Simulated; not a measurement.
**CH4FN: single points with varied inputs**

Aim: run CH4FN under a spread of inputs, and see what each costs and gives.

Program: an electronic-structure code, Gaussian basis. Level of theory: the settings change from run to run. These are calculated values, not measurements.

## Step 1: The molecule

The geometry comes from an earlier relaxation with PBE0-D4 in a triple-zeta def2 set; it is a stationary point, not always the lowest conformer.

SMILES `NCF`, 7 atoms, charge 0, spin multiplicity 1.

Atoms are counted from 1 here; the program's logs count them from 0.

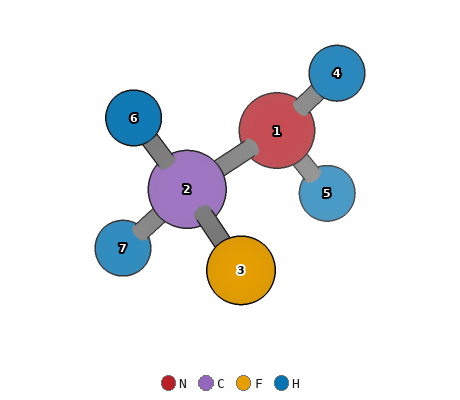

The geometry (nitrogen red, carbon purple, fluorine amber, hydrogen blue); atoms are numbered from 1 in the order of the file.

## Step 2: HSE06/pcseg-2

Options: coordinates scaled by 1.25, a point charge of 0.50 e beside it, D3(BJ) dispersion, high accuracy.

File in.yaml:

```yaml
crystal:
  periodic: [false, false, false]
  atoms:
    - {symbol: N, position_ang: [-0.573282, -0.151036, -0.949798]}
    - {symbol: C, position_ang: [0.555194, -0.137720, 0.391465]}
    - {symbol: F, position_ang: [0.053936, 0.887670, 1.727537]}
    - {symbol: H, position_ang: [-1.705169, -0.612401, -0.632669]}
    - {symbol: H, position_ang: [-0.710853, 0.984363, -1.485092]}
    - {symbol: H, position_ang: [0.689209, -1.393811, 0.908019]}
    - {symbol: H, position_ang: [1.767590, 0.337935, -0.016462]}
basis:
  gaussian: {orbitals: pcseg-2, point_charges: [{charge: 0.50, position_ang: [6.443, -0.036, -0.525]}]}
hamiltonian: {xc: {name: HSE06}, dispersion: d3bj}
accuracy: high
```

Launch:

```
dft run in.yaml --threads 2 --pin off --events-out ev --progress --plain --max-ram 4352MiB
```

Log:

```text
Functional definition: HSE06
  name "HSE06"
  cite "Heyd, Scuseria & Ernzerhof, J. Chem. Phys. 118, 8207 (2003) doi:10.1063/1.1564060"
  cite "Krukau, Vydrov, Izmaylov & Scuseria, J. Chem. Phys. 125, 224106 (2006) doi:10.1063/1.2404663"
  cite "Heyd & Scuseria, J. Chem. Phys. 120, 7274 (2004) doi:10.1063/1.1668634"
  cite "Ernzerhof & Perdew, J. Chem. Phys. 109, 3313 (1998) doi:10.1063/1.476928"
  cite "Perdew, Burke & Ernzerhof, Phys. Rev. Lett. 77, 3865 (1996) doi:10.1103/PhysRevLett.77.3865"
  parent pbe
  parameter a = 0.25
  parameter omega = 0.11/bohr
  # The whole range is PBE's own exchange, as in plane waves. The composition of these papers is wPBEh.
  exchange = pbe_x - a*pbe_x_sr(omega) + a*exact_x_sr(omega)
  correlation = pbe_c
2658 factors; integrals over basis functions are off by at most 3.3e-9 eV
87 factors; integrals over basis functions are off by at most 2.0e-9 eV
mean field evaluation 1: about -5294.7601 eV, gradient 4.8e1 eV
mean field evaluation 2: about -5282.6970 eV, gradient 8.7e1 eV
mean field evaluation 4: about -5299.2517 eV, gradient 4.9e0 eV
mean field evaluation 8: about -5299.3089 eV, gradient 4.8e-1 eV
mean field evaluation 16: about -5299.3093 eV, gradient 2.6e-5 eV
mean field -5299.30934976 eV, -194.7460266026 hartree, gradient 2.8e-8 eV, S^2 0.000000; 0 other end points of the search recorded, 0 dependent functions left out
reference -5299.30935407 eV, -194.7460267610 hartree; 13, 13 occupied and 133, 133 virtual orbitals, 2658 factors
Total energy: -5299.35448420 eV, -194.7476852630 hartree
```

Wall time 4.8 s (2 threads of Arm Neoverse V2, shared host); peak memory 0.52 GiB.

## Step 3: revPBE0/def2-TZVPP

This run has density fitting with def2-universal-jkfit, a grid of angular degree 47.

File in.yaml:

```yaml
crystal:
  periodic: [false, false, false]
  atoms:
    - {symbol: N, position_ang: [-0.458625, -0.120829, -0.759838]}
    - {symbol: C, position_ang: [0.444156, -0.110176, 0.313172]}
    - {symbol: F, position_ang: [0.043149, 0.710136, 1.382030]}
    - {symbol: H, position_ang: [-1.364135, -0.489921, -0.506135]}
    - {symbol: H, position_ang: [-0.568682, 0.787490, -1.188073]}
    - {symbol: H, position_ang: [0.551367, -1.115049, 0.726415]}
    - {symbol: H, position_ang: [1.414072, 0.270348, -0.013170]}
basis:
  gaussian: {orbitals: def2-TZVPP, fitting: {mean_field: def2-universal-jkfit}, final_grid: {core_spheres: 20, valence_spheres: 16, degree: 47}}
hamiltonian: {xc: {name: revPBE0}}
output: {forces: true}
```

Same command.

Log, cut to the lines that bear on the results:

```text
Functional definition: revPBE0
  name "revPBE0"
  cite "Zhang & Yang, Phys. Rev. Lett. 80, 890 (1998) doi:10.1103/PhysRevLett.80.890"
  cite "Adamo & Barone, J. Chem. Phys. 110, 6158 (1999) doi:10.1063/1.478522"
  cite "Perdew, Burke & Ernzerhof, Phys. Rev. Lett. 77, 3865 (1996) doi:10.1103/PhysRevLett.77.3865"
[...]
301 factors; integrals over basis functions are off by at most 1.6e0 eV
[...]
mean field -5308.93431870 eV, -195.0997376874 hartree, gradient 1.8e-5 eV, S^2 0.000000; 0 other end points of the search recorded, 0 dependent functions left out
[...]
reference -5308.93434574 eV, -195.0997386809 hartree; 13, 13 occupied and 136, 136 virtual orbitals, 301 factors
Total energy: -5308.93434574 eV, -195.0997386809 hartree
Atom 0 at    -0.458625    -0.120829    -0.759838 Å, force    -0.124561    -0.016452    -0.176136 eV/Å
Atom 1 at     0.444156    -0.110176     0.313172 Å, force     0.134235    -0.063081     0.038533 eV/Å
Atom 2 at     0.043149     0.710136     1.382030 Å, force    -0.023788     0.085736     0.132817 eV/Å
Atom 3 at    -1.364135    -0.489921    -0.506135 Å, force     0.021023     0.027329    -0.013214 eV/Å
Atom 4 at    -0.568682     0.787490    -1.188073 Å, force    -0.014333    -0.029407     0.017066 eV/Å
Atom 5 at     0.551367    -1.115049     0.726415 Å, force     0.008262     0.005209    -0.003413 eV/Å
Atom 6 at     1.414072     0.270348    -0.013170 Å, force    -0.000837    -0.009334     0.004346 eV/Å
Dipole moment:    -0.067671    -0.075785    -0.220897 e Å
```

It took 1.6 s on 2 threads of Arm Neoverse V2, shared host.

Largest force 0.216 eV/Å, dipole 1.17 D.

## Step 4: r2SCAN/6-31++G**

Set apart from the defaults: charge +1, multiplicity 2, restricted open-shell orbitals.

in.yaml, as its differences from that of step 3:

```diff
@@ -11,4 +11,6 @@
 basis:
-  gaussian: {orbitals: def2-TZVPP, fitting: {mean_field: def2-universal-jkfit}, final_grid: {core_spheres: 20, valence_spheres: 16, degree: 47}}
-hamiltonian: {xc: {name: revPBE0}}
+  gaussian: {orbitals: "6-31++G**"}
+total_charge: 1
+magnetization: {spin_polarized: false, initial_magnetization: 1}
+hamiltonian: {xc: {name: r2SCAN}}
 output: {forces: true}
```

Launched as before.

Log, cut to the lines that bear on the results:

```text
Functional definition: r2SCAN
  name "r2SCAN"
  cite "Furness, Kaplan, Ning, Perdew & Sun, J. Phys. Chem. Lett. 11, 8208 (2020) doi:10.1021/acs.jpclett.0c02405"
  cite "Furness, Kaplan, Ning, Perdew & Sun, J. Phys. Chem. Lett. 11, 9248 (2020) doi:10.1021/acs.jpclett.0c03077"
  parent r2scan
[...]
800 factors; their error is unknown
[...]
mean field -5296.01826648 eV, -194.6250815231 hartree, gradient 2.0e-5 eV, S^2 0.750000; 5 other end points of the search recorded, 0 dependent functions left out
[...]
reference -5296.01828745 eV, -194.6250822938 hartree; 13, 12 occupied and 68, 69 virtual orbitals, 800 factors
Total energy: -5296.01828745 eV, -194.6250822938 hartree
Atom 0 at    -0.458625    -0.120829    -0.759838 Å, force    -1.917459     1.965863     1.445812 eV/Å
Atom 1 at     0.444156    -0.110176     0.313172 Å, force     3.580958    -1.112635     2.092960 eV/Å
Atom 2 at     0.043149     0.710136     1.382030 Å, force    -0.925912    -0.180436    -1.418065 eV/Å
Atom 3 at    -1.364135    -0.489921    -0.506135 Å, force    -0.822194    -1.096767    -0.526422 eV/Å
Atom 4 at    -0.568682     0.787490    -1.188073 Å, force     0.166327     0.490732    -1.373908 eV/Å
Atom 5 at     0.551367    -1.115049     0.726415 Å, force    -0.072671    -0.084498    -0.082895 eV/Å
Atom 6 at     1.414072     0.270348    -0.013170 Å, force    -0.009049     0.017740    -0.137482 eV/Å
Dipole moment:    -0.277973    -0.293095    -0.873272 e Å
```

Wall time 4.9 s (2 threads of Arm Neoverse V2, shared host).

Largest force 4.294 eV/Å.

## Step 5: SVWN5/cc-pVTZ-DK

in.yaml, as its differences from that of step 4:

```diff
@@ -11,6 +11,4 @@
 basis:
-  gaussian: {orbitals: "6-31++G**"}
-total_charge: 1
-magnetization: {spin_polarized: false, initial_magnetization: 1}
-hamiltonian: {xc: {name: r2SCAN}}
+  gaussian: {orbitals: cc-pVTZ-DK}
+hamiltonian: {xc: {name: SVWN5}}
 output: {forces: true}
```

Launched as before.

Log, cut to the lines that bear on the results:

```text
Functional definition: SVWN5
  name "SVWN5"
  cite "Dirac, Proc. Camb. Phil. Soc. 26, 376 (1930) doi:10.1017/S0305004100016108"
  cite "Slater, Phys. Rev. 81, 385 (1951) doi:10.1103/PhysRev.81.385"
  cite "Vosko, Wilk & Nusair, Can. J. Phys. 58, 1200 (1980) doi:10.1139/p80-159"
[...]
729 factors; their error is unknown
[...]
mean field -5274.99031507 eV, -193.8523185621 hartree, gradient 4.2e-5 eV, S^2 0.000000; 0 other end points of the search recorded, 0 dependent functions left out
[...]
reference -5274.99034055 eV, -193.8523194982 hartree; 13, 13 occupied and 133, 133 virtual orbitals, 729 factors
Total energy: -5274.99034055 eV, -193.8523194982 hartree
Relativity: scalar
Atom 0 at    -0.458625    -0.120829    -0.759838 Å, force     0.618774    -0.208372     0.331434 eV/Å
Atom 1 at     0.444156    -0.110176     0.313172 Å, force    -0.541369     0.224668    -0.210532 eV/Å
Atom 2 at     0.043149     0.710136     1.382030 Å, force     0.002118    -0.001372    -0.000133 eV/Å
Atom 3 at    -1.364135    -0.489921    -0.506135 Å, force    -0.396528    -0.196720     0.107358 eV/Å
Atom 4 at    -0.568682     0.787490    -1.188073 Å, force    -0.023564     0.402263    -0.212413 eV/Å
Atom 5 at     0.551367    -1.115049     0.726415 Å, force     0.035545    -0.326641     0.107673 eV/Å
Atom 6 at     1.414072     0.270348    -0.013170 Å, force     0.305024     0.106174    -0.123387 eV/Å
Dipole moment:    -0.080813    -0.068351    -0.222300 e Å
```

It took 0.75 s on 2 threads of Arm Neoverse V2, shared host.

Largest force 0.732 eV/Å, dipole 1.18 D.

## Step 6: BLYP/aug-cc-pVDZ

Set apart from the defaults: charge -1, multiplicity 2, a point charge of 0.50 e beside it.

in.yaml, as its differences from that of step 5:

```diff
@@ -11,4 +11,6 @@
 basis:
-  gaussian: {orbitals: cc-pVTZ-DK}
-hamiltonian: {xc: {name: SVWN5}}
+  gaussian: {orbitals: aug-cc-pVDZ, point_charges: [{charge: 0.50, position_ang: [6.312, 0.131, 0.307]}]}
+total_charge: -1
+magnetization: {spin_polarized: true, initial_magnetization: 1}
+hamiltonian: {xc: {name: BLYP}}
 output: {forces: true}
```

Same command.

Log, cut to the lines that bear on the results:

```text
Functional definition: BLYP
  name "BLYP"
  cite "Becke, Phys. Rev. A 38, 3098 (1988) doi:10.1103/PhysRevA.38.3098"
  cite "Lee, Yang & Parr, Phys. Rev. B 37, 785 (1988) doi:10.1103/PhysRevB.37.785"
[...]
914 factors; their error is unknown
[...]
mean field -5309.42744221 eV, -195.1178596421 hartree, gradient 1.0e-5 eV, S^2 0.750038; 4 other end points of the search recorded, 0 dependent functions left out
[...]
reference -5309.42774201 eV, -195.1178706595 hartree; 14, 13 occupied and 91, 92 virtual orbitals, 914 factors
Total energy: -5309.42774201 eV, -195.1178706595 hartree
Atom 0 at    -0.458625    -0.120829    -0.759838 Å, force    -0.128237    -0.266938    -0.530558 eV/Å
Atom 1 at     0.444156    -0.110176     0.313172 Å, force     0.869609    -0.610945    -0.673517 eV/Å
Atom 2 at     0.043149     0.710136     1.382030 Å, force    -0.521623     0.962432     1.269500 eV/Å
Atom 3 at    -1.364135    -0.489921    -0.506135 Å, force    -0.551064    -0.201644     0.108532 eV/Å
Atom 4 at    -0.568682     0.787490    -1.188073 Å, force     0.006446     0.519423    -0.317275 eV/Å
Atom 5 at     0.551367    -1.115049     0.726415 Å, force     0.033903    -0.428023     0.181574 eV/Å
Atom 6 at     1.414072     0.270348    -0.013170 Å, force     0.756269    -0.026857     0.020014 eV/Å
Dipole moment:    -3.004475    -0.420007     0.283996 e Å
```

Run time: 4.4 s. Hardware: 2 threads of Arm Neoverse V2, shared host.

Largest force 1.676 eV/Å, ⟨S²⟩ 0.750.

(Continued in part 2 of 2.)
